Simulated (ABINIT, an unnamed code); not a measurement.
# A GW chain in ABINIT: CdTe (F-43m), part 2 of 3

How does a plane-wave GW calculation on CdTe (F-43m) run from the first input to the gap?

ABINIT 10.8.3; PBE and many-body steps on it, plane waves. Known limits of the many-body steps: not at the basis limit; mesh may overstate the screening; no spin-orbit coupling; coarse k mesh.

So far. Step 2 (Ground state): The gap is direct, at Γ.

## 3. Bands along the symmetry lines

Level of this step: DFT, PBE, plane waves, norm-conserving pseudopotentials (ABINIT).

Levels along a band path, at the cheap level, show where the edges lie and whether the meshes to come will hold them.

File run.abi:

```
acell 3*1.0 Angstrom
rprim 
  0.000000000000 3.240000000000 3.240000000000
  3.240000000000 0.000000000000 3.240000000000
  3.240000000000 3.240000000000 0.000000000000
ntypat 2
znucl 48 52
natom 2
typat 1 2
xred 
  0.000000000000 0.000000000000 0.000000000000
  0.250000000000 0.250000000000 0.250000000000
pp_dirpath "pseudos"
pseudos "Cd.upf, Te.upf"
ecut 47
iscf -2
irdden 1
kptopt 0
nkpt 50
kpt 
  0.00000000 0.00000000 0.00000000
  -0.06250000 -0.06250000 0.00000000
  -0.12500000 -0.12500000 0.00000000
  -0.18750000 -0.18750000 0.00000000
  -0.25000000 -0.25000000 0.00000000
  -0.31250000 -0.31250000 0.00000000
  -0.37500000 -0.37500000 0.00000000
  -0.43750000 -0.43750000 0.00000000
  -0.50000000 -0.50000000 0.00000000
  -0.48437500 -0.48437500 0.03125000
  -0.46875000 -0.46875000 0.06250000
  -0.45312500 -0.45312500 0.09375000
  -0.43750000 -0.43750000 0.12500000
  -0.42187500 -0.42187500 0.15625000
  -0.40625000 -0.40625000 0.18750000
  -0.39062500 -0.39062500 0.21875000
  -0.37500000 -0.37500000 0.25000000
  -0.37500000 0.00000000 0.37500000
  -0.32812500 0.00000000 0.32812500
  -0.28125000 0.00000000 0.28125000
  -0.23437500 0.00000000 0.23437500
  -0.18750000 0.00000000 0.18750000
  -0.14062500 0.00000000 0.14062500
  -0.09375000 0.00000000 0.09375000
  -0.04687500 0.00000000 0.04687500
  0.00000000 0.00000000 0.00000000
  0.00000000 0.00000000 0.06250000
  0.00000000 0.00000000 0.12500000
  0.00000000 0.00000000 0.18750000
  0.00000000 0.00000000 0.25000000
  0.00000000 0.00000000 0.31250000
  0.00000000 0.00000000 0.37500000
  0.00000000 0.00000000 0.43750000
  0.00000000 0.00000000 0.50000000
  -0.06250000 -0.03125000 0.46875000
  -0.12500000 -0.06250000 0.43750000
  -0.18750000 -0.09375000 0.40625000
  -0.25000000 -0.12500000 0.37500000
  -0.31250000 -0.15625000 0.34375000
  -0.37500000 -0.18750000 0.31250000
  -0.43750000 -0.21875000 0.28125000
  -0.50000000 -0.25000000 0.25000000
  -0.50000000 -0.28125000 0.21875000
  -0.50000000 -0.31250000 0.18750000
  -0.50000000 -0.34375000 0.15625000
  -0.50000000 -0.37500000 0.12500000
  -0.50000000 -0.40625000 0.09375000
  -0.50000000 -0.43750000 0.06250000
  -0.50000000 -0.46875000 0.03125000
  -0.50000000 -0.50000000 0.00000000
istwfk *1
nband 29
nbdbuf 2
tolwfr 1e-08
nstep 40
prtwf 0
prtvol 0
indata_prefix "in"
outdata_prefix "out"
tmpdata_prefix "tmp"
```

The run is started by

```
> OMP_NUM_THREADS=1 mpirun -n 8 abinit run.abi > log
```

Numbers of over 12 decimals in the logs are rounded to 6 here.

Log:

```text
.Version 10.8.3 of ABINIT. v10.8.2 released Aug 2026.

 Symmetries : space group F-4 3 m (#216); Bravais cF (face-center cubic)
[... echo of the input left out ...]
== DATASET  1 ==================================================================
-   mpi_nproc: 8, omp_nthreads: 1 (-1 if OMP is not activated)

--- !DatasetInfo
iteration_state: {dtset: 1, }
dimensions: {natom: 2, nkpt: 50, mband: 29, nsppol: 1, nspinor: 1, nspden: 1, mpw: 7120, }
cutoff_energies: {ecut:  47.0, pawecutdg:  -1.0, }
electrons: {nelect:   4.40000000E+01, charge:   0.00000000E+00, occopt:   1.00000000E+00, tsmear:   1.00000000E-02, }

 Real(R)+Recip(G) space primitive vectors, cartesian coordinates (Bohr,Bohr^-1):
 R(1)=  0.0000000  6.1227126  6.1227126  G(1)= -0.0816631  0.0816631  0.0816631
 R(2)=  6.1227126  0.0000000  6.1227126  G(2)=  0.0816631 -0.0816631  0.0816631
 R(3)=  6.1227126  6.1227126  0.0000000  G(3)=  0.0816631  0.0816631 -0.0816631
 Unit cell volume ucvol=  4.5905173E+02 bohr^3
 Angles (23,13,12)=  6.00000000E+01  6.00000000E+01  6.00000000E+01 degrees

 getcut: wavevector=  0.0000  0.0000  0.0000  ngfft=  54  54  54
         ecut(hartree)=     47.000   => boxcut(ratio)=   2.02148

--- Pseudopotential description ------------------------------------------------
- Cd Generated using ONCVPSP code by D. R. Hamann
- 48.00000  20.00000  171031                  znucl, zion, pspdat
12 -101130 2 -1 1368                          pspcod,pspxc,lmax,lloc,mmax
     nproj     2     2     2     0
  pspatm : epsatm=   19.67729986
         --- l  ekb(1:nproj) -->
             0   19.509009    1.513170
             1   10.238708    1.182974
             2    0.797507    0.093141
 pspatm: atomic psp has been read  and splines computed

- Te Generated using ONCVPSP code by D. R. Hamann
- 52.00000  24.00000  220131                  znucl, zion, pspdat
12 -101130 3 -1 1294                          pspcod,pspxc,lmax,lloc,mmax
     nproj     2     2     2     2
  pspatm : epsatm=   28.89495404
         --- l  ekb(1:nproj) -->
[...]
pspatm: atomic psp has been read  and splines computed

--------------------------------------------------------------------------------

================================================================================
 prteigrs : about to open file out_EIG
 Non-SCF case, kpt    1 (  0.00000  0.00000  0.00000), residuals and eigenvalues=
  6.54E-09  2.66E-09  6.73E-09  9.17E-09  3.90E-09  2.02E-09  2.67E-09  4.86E-09
  1.56E-09  2.32E-09  7.92E-09  3.96E-09  6.65E-09  3.01E-09  2.19E-09  2.90E-09
  9.01E-09  1.96E-09  6.09E-09  4.67E-09  6.01E-09  8.11E-09  5.37E-09  3.40E-09
  5.11E-09  4.64E-09  2.28E-09  3.04E-05  3.69E-04
 -5.6348E+00 -3.7983E+00 -3.7983E+00 -3.7983E+00 -3.5571E+00 -2.1253E+00
 -2.1253E+00 -2.1253E+00 -1.1257E+00 -1.1257E+00 -1.1257E+00 -1.1254E+00
 -1.1254E+00 -2.1246E-01 -1.0626E-01 -1.0626E-01 -1.0626E-01 -9.6695E-02
[...]
6.97E-09  8.77E-09  4.73E-09  5.56E-07  3.61E-05
[...]
Non-SCF case, kpt    3 ( -0.12500 -0.12500  0.00000), residuals and eigenvalues=
[...]
Non-SCF case, kpt   49 ( -0.50000 -0.46875  0.03125), residuals and eigenvalues=
[...]
Non-SCF case, kpt   50 ( -0.50000 -0.50000  0.00000), residuals and eigenvalues=
[...]
-1.1254E+00 -1.9344E-01 -1.0054E-01 -1.0022E-01 -1.0022E-01 -9.5586E-02
 -7.8627E-02  4.0139E-02  1.2986E-01  1.2986E-01  2.9440E-01  2.9675E-01
[...]
--- !ResultsGS
iteration_state: {dtset: 1, }
comment   : Summary of ground state results
lattice_vectors:
- [  0.0000000,   6.1227126,   6.1227126, ]
- [  6.1227126,   0.0000000,   6.1227126, ]
- [  6.1227126,   6.1227126,   0.0000000, ]
lattice_lengths: [   8.65882,    8.65882,    8.65882, ]
lattice_angles: [ 60.000,  60.000,  60.000, ] # degrees, (23, 13, 12)
lattice_volume:   4.5905173E+02
convergence: {deltae:  0.000E+00, res2:  0.000E+00, residm:  9.997E-09, diffor:  0.000E+00, }
etotal    :  -4.55693941E+02
entropy   :   0.00000000E+00
fermie    :   1.98221920E-01
cartesian_stress_tensor: null
pressure_GPa: null
xred      :
- [  0.0000E+00,   0.0000E+00,   0.0000E+00, Cd]
- [  2.5000E-01,   2.5000E-01,   2.5000E-01, Te]
cartesian_forces: null
force_length_stats: {min: null, max: null, mean: null, }

 Integrated electronic density in atomic spheres:
 ------------------------------------------------
 Atom  Sphere_radius  Integrated_density
[...]
================================================================================

 ----iterations are completed or convergence reached----

 Mean square residual over all n,k,spin=   52.948E-10; max=  99.970E-10
 reduced coordinates (array xred) for    2 atoms
       0.000000000000      0.000000000000      0.000000000000
       0.250000000000      0.250000000000      0.250000000000

 cartesian coordinates (angstrom) at end:
    1      0.000000     0.000000     0.000000
    2      1.620000     1.620000     1.620000
 length scales=  1.889726125908  1.889726125908  1.889726125908 bohr
              =  1.000000000000  1.000000000000  1.000000000000 angstroms
 prteigrs : about to open file out_EIG
 Eigenvalues (hartree) for nkpt=  50  k points:
 kpt#   1, nband= 29, wtk=  1.00000, kpt=  0.0000  0.0000  0.0000 (reduced coord)
[...]
kpt#   2, nband= 29, wtk=  1.00000, kpt= -0.0625 -0.0625  0.0000 (reduced coord)
[...]
kpt#   3, nband= 29, wtk=  1.00000, kpt= -0.1250 -0.1250  0.0000 (reduced coord)
[...]
kpt#  49, nband= 29, wtk=  1.00000, kpt= -0.5000 -0.4687  0.0313 (reduced coord)
[...]
0.51691    0.52834    0.53763    0.60120    0.62706
 kpt#  50, nband= 29, wtk=  1.00000, kpt= -0.5000 -0.5000  0.0000 (reduced coord)
[...]
-1.12573   -1.12569   -1.12569   -1.12542   -1.12540   -0.19344   -0.10054   -0.10022
  -0.10022   -0.09559   -0.07863    0.04014    0.12986    0.12986    0.29440    0.29675
   0.52262    0.53443    0.53443    0.59983    0.62832

== END DATASET(S) ==============================================================
================================================================================

 -outvars: echo values of variables after computation  --------
            nband          29
             nkpt          50
          spgroup         216
 [... the other variables as echoed above ...]

 Calculation completed.
```

Numbers from this step:

```yaml
gap: 0.7704 eV
k_of_the_valence_top: 0, 0, 0
k_of_the_conduction_bottom: 0, 0, 0
least_direct_gap: 0.7704 eV
```

The gap is 0.770 eV, as in the run before at this level.

The electronic bands at the labelled points (eV, zero at the top of the highest filled band):

```
    point  band 19  band 20  band 21  band 22  band 23  band 24  band 25  band 26
        Γ    -8.03     0.00     0.00     0.00     0.77     4.62     4.62     4.62
        X    -7.53    -4.30    -1.86    -1.86     2.62     2.68     8.83     9.15
        U    -7.49    -4.20    -2.55    -1.54     2.91     4.53     7.36     7.48
jump to K    -7.49    -4.20    -2.55    -1.54     2.91     4.53     7.36     7.48
        Γ    -8.03     0.00     0.00     0.00     0.77     4.62     4.62     4.62
        L    -7.67    -4.42    -0.77    -0.77     1.82     5.21     5.21     7.07
        W    -7.45    -4.18    -2.32    -2.19     4.26     4.69     5.57     6.32
        X    -7.53    -4.30    -1.86    -1.86     2.62     2.68     8.83     9.15
```

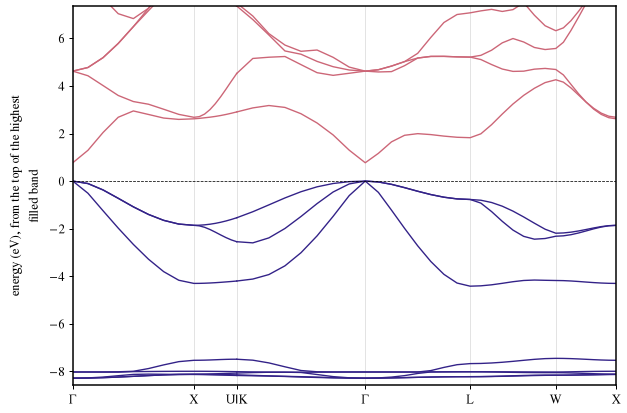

Electronic bands along the path; lines of filled and empty bands in two colours.

## 4. Empty states on the mesh, 4×4×4 mesh, 694 bands

The sums over transitions need many empty states on a uniform mesh; this step solves for them.

File run.abi:

```
acell 3*1.0 Angstrom
rprim 
  0.000000000000 3.240000000000 3.240000000000
  3.240000000000 0.000000000000 3.240000000000
  3.240000000000 3.240000000000 0.000000000000
ntypat 2
znucl 48 52
natom 2
typat 1 2
xred 
  0.000000000000 0.000000000000 0.000000000000
  0.250000000000 0.250000000000 0.250000000000
pp_dirpath "pseudos"
pseudos "Cd.upf, Te.upf"
ecut 47
ngkpt 4 4 4
nshiftk 1
shiftk 0 0 0
kptopt 1
chksymbreak 0
iscf -2
irdden 1
istwfk *1
nband 694
nbdbuf 62
tolwfr 1e-09
nstep 60
prtvol 0
indata_prefix "in"
outdata_prefix "out"
tmpdata_prefix "tmp"
```

Log:

```text
.Version 10.8.3 of ABINIT. v10.8.2 released Aug 2026.

 Symmetries : space group F-4 3 m (#216); Bravais cF (face-center cubic)
[... echo of the input left out ...]
== DATASET  1 ==================================================================
-   mpi_nproc: 8, omp_nthreads: 1 (-1 if OMP is not activated)

--- !DatasetInfo
iteration_state: {dtset: 1, }
dimensions: {natom: 2, nkpt: 8, mband: 694, nsppol: 1, nspinor: 1, nspden: 1, mpw: 7120, }
cutoff_energies: {ecut:  47.0, pawecutdg:  -1.0, }
electrons: {nelect:   4.40000000E+01, charge:   0.00000000E+00, occopt:   1.00000000E+00, tsmear:   1.00000000E-02, }

 Real(R)+Recip(G) space primitive vectors, cartesian coordinates (Bohr,Bohr^-1):
 R(1)=  0.0000000  6.1227126  6.1227126  G(1)= -0.0816631  0.0816631  0.0816631
 R(2)=  6.1227126  0.0000000  6.1227126  G(2)=  0.0816631 -0.0816631  0.0816631
 R(3)=  6.1227126  6.1227126  0.0000000  G(3)=  0.0816631  0.0816631 -0.0816631
 Unit cell volume ucvol=  4.5905173E+02 bohr^3
 Angles (23,13,12)=  6.00000000E+01  6.00000000E+01  6.00000000E+01 degrees

 getcut: wavevector=  0.0000  0.0000  0.0000  ngfft=  54  54  54
         ecut(hartree)=     47.000   => boxcut(ratio)=   2.02148

--- Pseudopotential description ------------------------------------------------
- Cd Generated using ONCVPSP code by D. R. Hamann
- 48.00000  20.00000  171031                  znucl, zion, pspdat
12 -101130 2 -1 1368                          pspcod,pspxc,lmax,lloc,mmax
     nproj     2     2     2     0
  pspatm : epsatm=   19.67729986
         --- l  ekb(1:nproj) -->
             0   19.509009    1.513170
             1   10.238708    1.182974
             2    0.797507    0.093141
 pspatm: atomic psp has been read  and splines computed

- Te Generated using ONCVPSP code by D. R. Hamann
- 52.00000  24.00000  220131                  znucl, zion, pspdat
12 -101130 3 -1 1294                          pspcod,pspxc,lmax,lloc,mmax
     nproj     2     2     2     2
  pspatm : epsatm=   28.89495404
         --- l  ekb(1:nproj) -->
[...]
pspatm: atomic psp has been read  and splines computed

--------------------------------------------------------------------------------

================================================================================
 prteigrs : about to open file out_EIG
 Non-SCF case, kpt    1 (  0.00000  0.00000  0.00000), residuals and eigenvalues=
  4.32E-11  1.06E-10  1.13E-10  8.70E-11  6.38E-11  4.02E-10  3.54E-10  4.25E-10
  9.78E-11  8.18E-11  9.82E-11  3.86E-10  3.03E-10  7.23E-11  3.45E-10  8.59E-11
  5.21E-10  1.78E-10  3.10E-10  4.25E-11  5.61E-11  1.85E-10  1.12E-10  8.00E-11
[...]
1.59E-03  3.02E-03  2.98E-03  4.07E-03  4.62E-03  6.38E-03
 -5.6348E+00 -3.7983E+00 -3.7983E+00 -3.7983E+00 -3.5571E+00 -2.1253E+00
 -2.1253E+00 -2.1253E+00 -1.1257E+00 -1.1257E+00 -1.1257E+00 -1.1254E+00
[...]
9.6396E+00  9.6406E+00  9.6432E+00  9.6463E+00  9.6591E+00  9.6648E+00
  9.6699E+00  9.6727E+00  9.6806E+00  9.6889E+00
 prteigrs : prtvol=0 or 1, do not print more k-points.

--- !ResultsGS
iteration_state: {dtset: 1, }
comment   : Summary of ground state results
lattice_vectors:
- [  0.0000000,   6.1227126,   6.1227126, ]
- [  6.1227126,   0.0000000,   6.1227126, ]
- [  6.1227126,   6.1227126,   0.0000000, ]
lattice_lengths: [   8.65882,    8.65882,    8.65882, ]
lattice_angles: [ 60.000,  60.000,  60.000, ] # degrees, (23, 13, 12)
lattice_volume:   4.5905173E+02
convergence: {deltae:  0.000E+00, res2:  0.000E+00, residm:  9.960E-10, diffor:  0.000E+00, }
etotal    :  -4.55693941E+02
entropy   :   0.00000000E+00
fermie    :   1.98221920E-01
cartesian_stress_tensor: null
pressure_GPa: null
xred      :
- [  0.0000E+00,   0.0000E+00,   0.0000E+00, Cd]
- [  2.5000E-01,   2.5000E-01,   2.5000E-01, Te]
cartesian_forces: null
force_length_stats: {min: null, max: null, mean: null, }

 Integrated electronic density in atomic spheres:
 ------------------------------------------------
 Atom  Sphere_radius  Integrated_density
[...]
================================================================================

 ----iterations are completed or convergence reached----

 Mean square residual over all n,k,spin=   28.193E-11; max=  99.600E-11
 reduced coordinates (array xred) for    2 atoms
       0.000000000000      0.000000000000      0.000000000000
       0.250000000000      0.250000000000      0.250000000000

 cartesian coordinates (angstrom) at end:
    1      0.000000     0.000000     0.000000
    2      1.620000     1.620000     1.620000
 length scales=  1.889726125908  1.889726125908  1.889726125908 bohr
              =  1.000000000000  1.000000000000  1.000000000000 angstroms
 prteigrs : about to open file out_EIG
 Eigenvalues (hartree) for nkpt=   8  k points:
 kpt#   1, nband=694, wtk=  0.01563, kpt=  0.0000  0.0000  0.0000 (reduced coord)
[...]
9.56038    9.56819    9.56846    9.56898    9.57715    9.57767    9.57895    9.58499
   9.58732    9.60717    9.60827    9.61264    9.63958    9.64062    9.64321    9.64627
   9.65913    9.66479    9.66995    9.67269    9.68056    9.68889
 prteigrs : prtvol=0 or 1, do not print more k-points.

== END DATASET(S) ==============================================================
================================================================================

 -outvars: echo values of variables after computation  --------
            nband         694
             nkpt           8
          spgroup         216
 [... the other variables as echoed above ...]

 Calculation completed.
```

Numbers from this step:

| Property | Result |
| --- | --- |
| gap | 0.7704 eV |
| k of the valence top | 0, 0, 0 |
| k of the conduction bottom | 0, 0, 0 |
| least direct gap | 0.7704 eV |
| k points computed | 8 |
| lowest point of the top converged band, above the valence top | 238.0583 eV |

On this mesh the gap is 0.770 eV.

## 5. Screening, 4×4×4 mesh, 271 bands, screening to 212.2 eV

The RPA dielectric matrix is built and inverted for each q.

This step: RPA screening on PBE, plane waves, norm-conserving pseudopotentials.

Edit run.abi of step 4 so:

```diff
@@ -20,10 +20,11 @@
 chksymbreak 0
-iscf -2
-irdden 1
 istwfk *1
-nband 694
-nbdbuf 62
-tolwfr 1e-09
-nstep 60
-prtvol 0
+occopt 1
+irdwfk 1
+optdriver 3
+nband 271
+ecuteps 7.8
+inclvkb 2
+awtr 1
+symchi 1
 indata_prefix "in"
```

Log:

```text
.Version 10.8.3 of ABINIT. v10.8.2 released Aug 2026.

 Symmetries : space group F-4 3 m (#216); Bravais cF (face-center cubic)
[... echo of the input left out ...]
== DATASET  1 ==================================================================
-   mpi_nproc: 8, omp_nthreads: 1 (-1 if OMP is not activated)

--- !DatasetInfo
iteration_state: {dtset: 1, }
dimensions: {natom: 2, nkpt: 8, mband: 271, nsppol: 1, nspinor: 1, nspden: 1, mpw: 7120, }
cutoff_energies: {ecut:  47.0, pawecutdg:  -1.0, }
electrons: {nelect:   4.40000000E+01, charge:   0.00000000E+00, occopt:   1.00000000E+00, tsmear:   1.00000000E-02, }

 SCREENING: Calculation of the susceptibility and dielectric matrices

 Based on a program developped by R.W. Godby, V. Olevano, G. Onida, and L. Reining.
 Incorporated in ABINIT by V. Olevano, G.-M. Rignanese, and M. Torrent.
.Using double precision arithmetic ; gwpc =  8

[... cell and pseudopotentials left out ...]
--------------------------------------------------------------------------------

 ==== K-mesh for the wavefunctions ====
 Number of points in the irreducible wedge :     8
[... list of points left out ...]
 Together with 24 symmetry operations and time-reversal symmetry
 yields    64 points in the full Brillouin Zone.

 ==== Q-mesh for the screening function ====
 Number of points in the irreducible wedge :     8
[... list of points left out ...]
 Together with 24 symmetry operations and time-reversal symmetry
 yields    64 points in the full Brillouin Zone.

 setmesh: FFT mesh size selected  =    40x   40x   40
          total number of points  =        64000

 vcoul_init : cutoff-mode = AUXILIARY_FUNCTION
 q-points for optical limit:   1
     1)      0.000010    0.000020    0.000030

- screening: taking advantage of time-reversal symmetry
- Maximum band index for partially occupied states nbvw = 22
- Remaining bands to be divided among processors   nbcw = 249
- Number of bands treated by each node ~31

 Number of electrons calculated from density =   44.0000; Expected =   44.0000
 average of density, n =  0.095850
 r_s =    1.3555
 omega_plasma =   29.8642 [eV]

 calculating chi0 at frequencies [eV] :
  1    0.000000E+00    0.000000E+00
  2    0.000000E+00    2.986422E+01

--------------------------------------------------------------------------------
  q-point number  1        q = ( 0.000000, 0.000000, 0.000000) [r.l.u.]
--------------------------------------------------------------------------------
[... chi0 elements left out ...]
 For q-point:  0.000010 0.000020 0.000030
  dielectric constant =  25.8078
  dielectric constant without local fields =  27.0572

  Average fulfillment of the sum rule on Im[epsilon] for q-point    1 :     75.61  [%]
[... wings left out ...]
  q-point number  2        q = ( 0.250000, 0.000000, 0.000000) [r.l.u.]
--------------------------------------------------------------------------------
[... chi0 elements left out ...]
  Average fulfillment of the sum rule on Im[epsilon] for q-point    2 :     82.59  [%]

 [... 6 further q-points ...]
```

Numbers from this step:

| Quantity | Value |
| --- | --- |
| ε∞ with local fields, on this mesh, along the program's q direction | 25.81 |
| the same without local fields | 27.06 |
| plasma frequency | 29.86 eV |
| plane waves in the screening matrix | 531 |

Local fields lower ε∞ by 5 %.

(Part 2 of 3 ends here.)

[Paths, hosts, dates, memory and timing lines, banners, echoed tables and standing remarks are left out of the program output.]

[Logs are printed without paths, hosts, clocks, repeated set-up lines and the standing remarks that a program may print on its own settings, such as how far it seeks lower states.]

[Runs of the session that timed out or met a known fault of the program may be left out.]

[Hosts, paths, dates, database ids (printed as entryN), source tags and the programs' standing remarks are cut or masked in the printed files.]

[G0W0 gaps are taken among the corrected bands and points alone; a level outside them can change the order at an edge.]

[Where the unnamed code stands beside ABINIT at settings called matched, ABINIT's density can come from a denser mesh and the files from another edition; pairs whose starting gaps differed by over 0.03 eV were left out, so agreement reads better than it is.]
